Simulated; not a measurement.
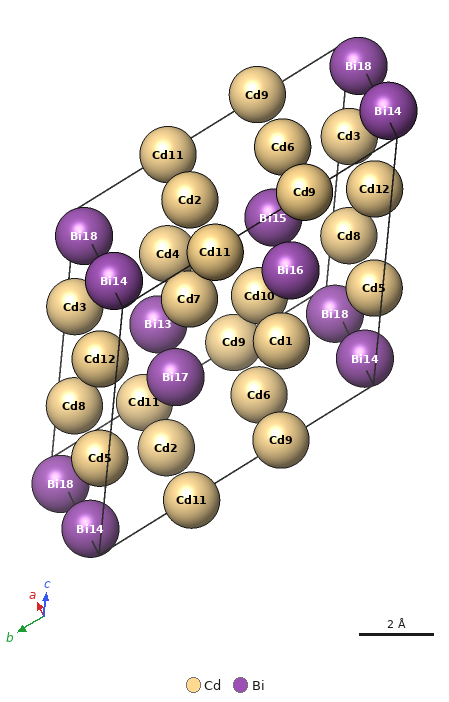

**Figure 1.** The structure as given in the input (spheres-only view of the cell of the calculation, seen at an oblique angle; atoms are numbered from 1 in the order of the input). An atom can appear more than once, as a periodic image.

Run report: Cd2Bi, single-point calculation (part 1 of 2)

- system: Cd2Bi (Imma, 18 atoms in the cell)
- method: DFT PBE, scalar-relativistic, plane waves, PAW, no spin polarisation

The structure derives from a Materials Project entry. It belongs to a series of runs on one base structure; here: all 6 sites taken by Bi. Figures and captions count atoms from 1; the log counts them from 0 in places.

**Input file**
```yaml
crystal:
  lattice:
    - [0.0, -7.3000365349, 0.0]
    - [0.0, 0.0, -8.8242328901]
    - [7.5217761231, 3.6500182675, 4.412116445]
  atoms:
    - { symbol: Cd, position: [0.1850347, 0.3325196832, 0.3333333333] }
    - { symbol: Cd, position: [0.5183680333, 0.6658530166, 0.0] }
    - { symbol: Cd, position: [0.8517013667, 0.9991863499, 0.6666666667] }
    - { symbol: Cd, position: [0.8149653, 0.6674803168, 0.6666666667] }
    - { symbol: Cd, position: [0.1482986333, 0.0008136501, 0.3333333333] }
    - { symbol: Cd, position: [0.4816319667, 0.3341469834, 0.0] }
    - { symbol: Cd, position: [0.3517013667, 0.6674803168, 0.6666666667] }
    - { symbol: Cd, position: [0.6850347, 0.0008136501, 0.3333333333] }
    - { symbol: Cd, position: [0.0183680333, 0.3341469834, 0.0] }
    - { symbol: Cd, position: [0.6482986333, 0.3325196832, 0.3333333333] }
    - { symbol: Cd, position: [0.9816319667, 0.6658530166, 0.0] }
    - { symbol: Cd, position: [0.3149653, 0.9991863499, 0.6666666667] }
    - { symbol: Bi, position: [0.9166666667, 0.6551123486, 0.3333333333] }
    - { symbol: Bi, position: [0.25, 0.9884456819, 1.0] }
    - { symbol: Bi, position: [0.5833333333, 0.3217790152, 0.6666666667] }
    - { symbol: Bi, position: [0.0833333333, 0.3448876514, 0.6666666667] }
    - { symbol: Bi, position: [0.4166666667, 0.6782209848, 0.3333333333] }
    - { symbol: Bi, position: [0.75, 0.0115543181, 0.0] }
basis:
  ecutwfc: 420
kpoints:
  mp_grid: { grid: [4, 4, 4] }
hamiltonian:
  xc: pbe
scf:
  occupations: { method: gaussian, width: 0.05 }
output:
  forces: true
  stress: true
  eigenvalues: true
  write_density: true
  write_potential: true
  elf: true
  volumetric_format: npy
```

Machine: 8 threads of Arm Neoverse V1, 24 GiB of memory available, shared host.

Run as:
```bash
dft run input.yaml --threads 8 --pin off --max-ram 14336MiB --backend cpu --events-out ev --progress --plain --runs-dir out
```

**The program's output**
```
Engine: dft, aarch64-unknown-linux-gnu
Pseudopotentials: kind: paw
Pseudopotential: Cd, paw, valence charge 20, recommended cutoff 420 eV (normal), Cd.paw
Pseudopotential: Bi, paw, valence charge 15, recommended cutoff 420 eV (normal), Bi.paw
Functional definition: PBE
  parameter kappa = 0.804
  parameter beta = 0.06672455060314922
  exchange = pbe_x(kappa = kappa, mu = beta*pi^2/3)
  correlation = pbe_c(beta = beta)
Crystal: 18 atoms, lattice volume = 484.532 Å³
Basis set: ecut = 420 eV, 9459 PW (Γ), exchange–correlation on 100×120×128 points (8 copies of the dense FFT grid, shifted against one another)
Bands: 198, of which v1, the nominal top of the filled ones, is band 165 counted from 1 (164 counted from 0)
Symmetry: 24 space group operations
Space group: Imma (ITA 74), of the structure as read, at distance tolerance 7.9e-5 Å
k-points: 18 of 64
Non-local potential: Cd, projectors of the file, l = 0: 3, l = 1: 2, l = 2: 2, l = 3: 1
Non-local potential: Bi, projectors of the file, l = 0: 2, l = 1: 2, l = 2: 2, l = 3: 2
PAW form: soft (Blöchl's): semilocal exchange-correlation on the pseudo side does not see the compensation charge
PAW one-centre angular grid: Cd, 590 points (default); XC on 64 Gauss nodes
PAW one-centre angular grid: Bi, 590 points (default); XC on 64 Gauss nodes
Initial density: superposition of atomic densities (neutral atoms: chi_scale 0, normalization atom), corrected by the library's trained network
Initial wavefunctions: pseudopotential atomic-orbital guess
Functional: x = pbe(κ = 0.804, μ = 0.2195149727645171), c = pbe(β = 0.06672455060314922)
SCF iter   1: F=—  HF=-173430.777675 eV  |F-HF|=—  |Δ(HF+E_count)|=         —  Δρ=9.42e-4  dr2=4.00e-3  ethr=1.77e-3  ⟨swp⟩=5.2  Hψ=11772  notcnv=0  defer=160
preconditioner: auto → Kerker (q_TF=auto, 2.559 Å⁻¹)  [metal: Δε(μ)=0.011 eV  Ē_g=15.011 eV  σ=0.050 eV  W_gap=0.12  n_scr=134 (ndim 8)  ℏωp=25.8 eV  f_vac=0.000  D(μ)=7.94/eV (n_scr^D=48)]
SCF iter   2: F=—  HF=-173430.783688 eV  |F-HF|=—  |Δ(HF+E_count)|=   6.01e-3  Δρ=6.41e-4  dr2=2.16e-3  ethr=1.21e-6  ⟨swp⟩=2.9  Hψ=7762  notcnv=0  defer=265
SCF iter   3: F=—  HF=-173430.784564 eV  |F-HF|=—  |Δ(HF+E_count)|=   8.76e-4  Δρ=1.36e-4  dr2=1.19e-4  ethr=6.53e-7  ⟨swp⟩=2.0  Hψ=4681  notcnv=0  defer=265
SCF iter   4: F=—  HF=-173430.784580 eV  |F-HF|=—  |Δ(HF+E_count)|=   1.61e-5  Δρ=5.72e-5  dr2=2.37e-5  ethr=3.59e-8  ⟨swp⟩=2.0  Hψ=4555  notcnv=0  defer=265
SCF iter   5: F=—  HF=-173430.784907 eV  |F-HF|=—  |Δ(HF+E_count)|=   3.27e-4  Δρ=2.42e-5  dr2=4.64e-6  ethr=7.17e-9  ⟨swp⟩=2.1  Hψ=4644  notcnv=0  defer=265
SCF iter   6: F=—  HF=-173430.784907 eV  |F-HF|=—  |Δ(HF+E_count)|=   1.68e-8  Δρ=9.58e-6  dr2=6.69e-7  ethr=1.40e-9  ⟨swp⟩=2.0  Hψ=4658  notcnv=0  defer=265
SCF iter   7: F=-173430.784907 eV  HF=-173430.784907 eV  |F-HF|=2.51e-8  |Δ(HF+E_count)|=   4.36e-8  Δρ=2.74e-6  dr2=6.01e-8  ethr=3.03e-11  ⟨swp⟩=14.3  Hψ=30289  notcnv=0
SCF 1 converged in 7 iterations: F = -173430.784907 eV  dr2 = 6.01e-8
  greatest PAW one-centre occupation: 1.000 electrons in one spin orbital (limit 2), on the Cd atom at site 8 (counted from 0), in its partial waves of l = 0
```

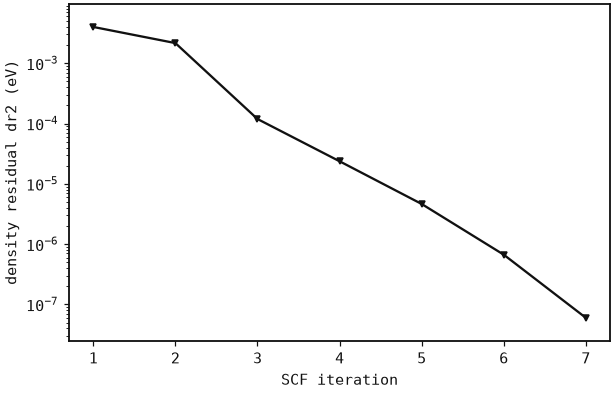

**Figure 2.** Convergence of the self-consistent field: density residual dr2 against the SCF iteration. The residual falls at every step.

```
SCF converged after 7 iterations
Free energy (F): -173430.784907 eV
Harris-Foulkes:  -173430.784907 eV  (|F-HF|=2.51e-8)
Internal energy: -173430.774792 eV  (E = F + TS)
E sigma→0 (E₀):  -173430.779850 eV
Entropy (-TS):   -0.010115 eV (-0.562 meV/atom)
Fermi energy:    12.099608 eV
--- Per-component energies (eV) ---
  E_band       = -5774.463359
  E_kinetic    = 7866.137760
  E_local      = -48744.661368  (includes V_loc(G=0)·N_el)
  E_nonlocal   = 3744.872511
  E_hartree    = 21533.202143
  E_xc         = -3030.109584
  E_vxc        = -3526.669503  (∫ρ·V_xc dr)
  E_paw        = -112964.956443  (= ΣΔE_a)
  E_vpaw       = -8180.523952  (= ΣTr[D̂ρ^β])
  E_aug_tail   = -0.002443  (compensation charges beyond the density's cutoff)
  E_ewald      = -41835.257367
  E_smearing   = -0.010115  (= −TS)
  E_closure    = 0.000000  (closes the sum)
  Σ components = -173430.784907   (vs F -173430.784907, Δ=0.00e0)
--- Forces (eV/Å), atoms counted from 1 ---
  atom   1  Cd     0.00000000     0.00728216     0.01729844
  atom   2  Cd     0.00000000     0.00728216     0.01729844
  atom   3  Cd     0.00000000     0.00728216     0.01729844
  atom   4  Cd    -0.00000000    -0.00728216    -0.01729844
  atom   5  Cd    -0.00000000    -0.00728216    -0.01729844
  atom   6  Cd    -0.00000000    -0.00728216    -0.01729844
  atom   7  Cd    -0.00000000     0.00728216    -0.01729844
  atom   8  Cd    -0.00000000     0.00728216    -0.01729844
  atom   9  Cd    -0.00000000     0.00728216    -0.01729844
  atom  10  Cd     0.00000000    -0.00728216     0.01729844
  atom  11  Cd     0.00000000    -0.00728216     0.01729844
  atom  12  Cd     0.00000000    -0.00728216     0.01729844
  atom  13  Bi     0.00000000     0.00000000     0.00912928
  atom  14  Bi     0.00000000     0.00000000     0.00912928
  atom  15  Bi     0.00000000     0.00000000     0.00912928
  atom  16  Bi    -0.00000000    -0.00000000    -0.00912928
  atom  17  Bi    -0.00000000    -0.00000000    -0.00912928
  atom  18  Bi    -0.00000000    -0.00000000    -0.00912928
  max |Σ_I F_I| component: 1.73e-17 eV/Å
--- Stress (GPa, compression-positive) ---
        0.554009       0.000000      -0.000000
        0.000000      -0.043789      -0.000000
       -0.000000       0.000000      -0.145040
  P = ⅓ Tr σ = 0.1217 GPa (1.217 kbar)
--- Band table (eV; the first three rows and the last of 18) ---
  k-point 0: bands = ["-90.8066", "-90.8057", "-90.8057", "-90.8052", "-90.8046", "-90.8046", "-90.8044", "-90.8044", "-90.8036", "-90.8030", "-90.8030", "-90.8024", "-51.8770", "-51.8770", "-51.8762", "-51.8751", "-51.8751", "-51.8748", "-51.8740", "-51.8699", "-51.8699", "-51.8644", "-51.8597", "-51.8597", "-51.8586", "-51.8586", "-51.8571", "-51.8571", "-51.8562", "-51.8554", "-51.8547", "-51.8526", "-51.8526", "-51.8524", "-51.8524", "-51.8523", "-51.8523", "-51.8518", "-51.8491", "-51.8467",
      "-51.8467", "-51.8429", "-51.8426", "-51.8413", "-51.8413", "-51.8407", "-51.8401", "-51.8401", "-11.0275", "-11.0260", "-11.0260", "-10.9837", "-10.9837", "-10.9829", "-10.9804", "-10.9790", "-10.9790", "-10.9533", "-10.9533", "-10.9529", "-10.9508", "-10.9508", "-10.9503", "-10.9332", "-10.9332", "-10.9332", "-10.9241", "-10.9235", "-10.9230", "-10.9230", "-10.9223", "-10.9223", "-10.9211", "-10.9211", "-10.9200", "-10.9193", "-10.9193", "-10.9188", "0.1812", "0.6038",
      "0.6038", "1.4779", "1.5047", "1.5047", "2.7976", "2.8571", "2.8641", "2.8641", "2.8822", "2.8823", "2.8823", "2.9195", "2.9434", "2.9434", "2.9447", "2.9447", "2.9792", "2.9792", "3.0453", "3.0453", "3.0508", "3.0508", "3.0608", "3.0608", "3.0827", "3.1174", "3.1293", "3.1478", "3.1478", "3.2269", "3.2283", "3.2415", "3.2853", "3.3370", "3.3868", "3.3919", "3.3919", "3.4008", "3.4008", "3.4064",
      "3.4064", "3.4096", "3.4096", "3.5131", "3.5131", "3.5351", "3.5582", "3.5702", "3.5702", "3.5938", "3.6039", "3.6177", "3.6177", "3.6220", "3.6220", "3.6539", "3.6539", "3.6639", "3.7427", "3.7900", "3.7900", "3.8142", "3.8924", "3.8924", "6.5360", "6.5360", "6.5442", "6.5442", "6.9495", "6.9495", "7.7313", "7.8490", "8.9789", "9.2212", "9.8017", "9.8017", "10.7417", "10.7794", "11.0308", "11.0308",
      "11.6314", "11.6314", "11.7191", "11.7191", "11.9924", "12.8096", "12.8939", "12.9240", "12.9984", "13.0582", "13.2645", "13.3989", "13.3989", "13.6455", "13.9923", "13.9923", "14.0617", "14.0617", "14.3870", "14.3870", "14.7477", "14.7477", "14.9055", "14.9055", "15.3888", "15.3888", "16.7273", "16.7273", "17.4312", "18.3446", "18.6563", "18.6563", "18.7147", "18.7147", "18.8017", "18.8017", "18.8224", "18.8224"]
```

Cost: the PBE single point behind this (18 atoms in its input) took 24 s (wall time) on 8 threads of Arm Neoverse V1. The machine was shared, so the time is rough. The program was a development build.
